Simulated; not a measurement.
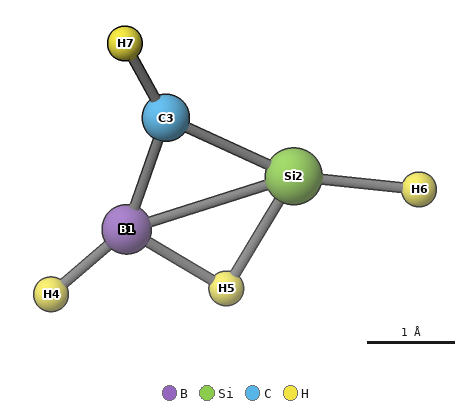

*The structure (ball-and-stick view, seen at an oblique angle; atoms are numbered from 1 in the order of the input).*

Bond lengths as drawn: B–C 1.47 Å, B–H 1.18 to 1.41 Å, B–Si 2.03 Å, C–H 1.08 Å, C–Si 1.69 Å and H–Si 1.47 to 1.60 Å.

# CH4BSi (charge +1): single-point calculation

- system: CH4BSi, charge +1
- method: RKS wB97M-V/def2-TZVPP

The geometry is a minimum found at another level. The geometry comes from this level: PBE0-D4/def2-TZVP.

The input
```yaml
crystal:
  periodic: [false, false, false]
  atoms:
    - {symbol: B, position_ang: [-0.235071, -0.018674, -0.942596]}
    - {symbol: Si, position_ang: [-0.071463, 0.184840, 1.067592]}
    - {symbol: C, position_ang: [0.917653, -0.464958, -0.143309]}
    - {symbol: H, position_ang: [-0.769393, 0.093042, -1.989467]}
    - {symbol: H, position_ang: [-1.157374, 0.554652, -0.044969]}
    - {symbol: H, position_ang: [-0.543479, 0.601035, 2.399742]}
    - {symbol: H, position_ang: [1.859117, -0.949948, -0.346993]}
basis:
  gaussian: {orbitals: def2-TZVPP}
total_charge: 1
hamiltonian: {xc: {name: wB97M-V}}
```

Run as:
```bash
dft run in.yaml --threads 2 --pin off --events-out ev --progress --plain --max-ram 4352MiB
```

Log
```
Functional definition: wB97M-V
  name "wB97M-V"
  cite "Mardirossian & Head-Gordon, J. Chem. Phys. 144, 214110 (2016) doi:10.1063/1.4952647"
  cite "Becke, J. Chem. Phys. 107, 8554 (1997) doi:10.1063/1.475007"
  cite "Vydrov & Van Voorhis, J. Chem. Phys. 133, 244103 (2010) doi:10.1063/1.3521275"
  # Of w^i u^j: cxij and so on, Table III.
  parameter omega = 0.3/bohr
  parameter cx = 0.15
  parameter cx01 = 1.007
  parameter cx10 = 0.259
  parameter css00 = 0.443
  parameter css04 = -1.437
  parameter css10 = -4.535
  parameter css20 = -3.390
  parameter css43 = 4.278
  parameter cos00 = 1.000
  parameter cos10 = 1.358
  parameter cos20 = 2.924
  parameter cos21 = -8.812
  parameter cos60 = -1.390
  parameter cos61 = 9.142
  parameter b = 6.0
  parameter c = 0.01
  gx(w, u) = 1 - cx + cx01*u + cx10*w
  gss(w, u) = css00 + css04*u^4 + css10*w + css20*w^2 + css43*w^4*u^3
  gos(w, u) = cos00 + cos10*w + (cos20 + cos21*u)*w^2 + (cos60 + cos61*u)*w^6
  exchange = spin_sum(e_x_unif_sr(omega)*gx(b97_w, b97_u_x)) + cx*exact_x_sr(omega) + exact_x_lr(omega)
  correlation = spin_sum(e_c_pw_mod_same_spin*gss(b97_w, b97_u_same))
      + integral(e_c_pw_mod_opposite_spin*gos(b97_w_opposite, b97_u_opposite)) + vv10(b, c)
876 factors; their error is unknown
221 factors; integrals over basis functions are off by at most 1.3e-5 eV
mean field evaluation 1: about -9634.4333 eV, gradient 6.7e1 eV
mean field evaluation 2: about -9630.5106 eV, gradient 7.2e1 eV
mean field evaluation 4: about -9645.2640 eV, gradient 2.1e0 eV
mean field evaluation 8: about -9645.2858 eV, gradient 7.0e-2 eV
mean field evaluation 16: about -9645.2850 eV, gradient 5.8e-5 eV
mean field -9645.28502671 eV, -354.4576869228 hartree, gradient 5.8e-5 eV, S^2 0.000000; 0 other end points of the search recorded, 0 dependent functions left out
reference -9645.28507435 eV, -354.4576886733 hartree; 14, 14 occupied and 146, 146 virtual orbitals, 876 factors
Total energy: -9645.28507435 eV, -354.4576886733 hartree
```

Results in brief

```tsv
quantity	value
outcome	converged
total energy	−9645.2851 eV
SCF solution under orbital rotations	stable
hardware	2 threads of Arm Neoverse V2, 23 GiB of memory available, shared host
wall time	4.7 s (CPU time 9 s)
peak memory	0.35 GiB
```
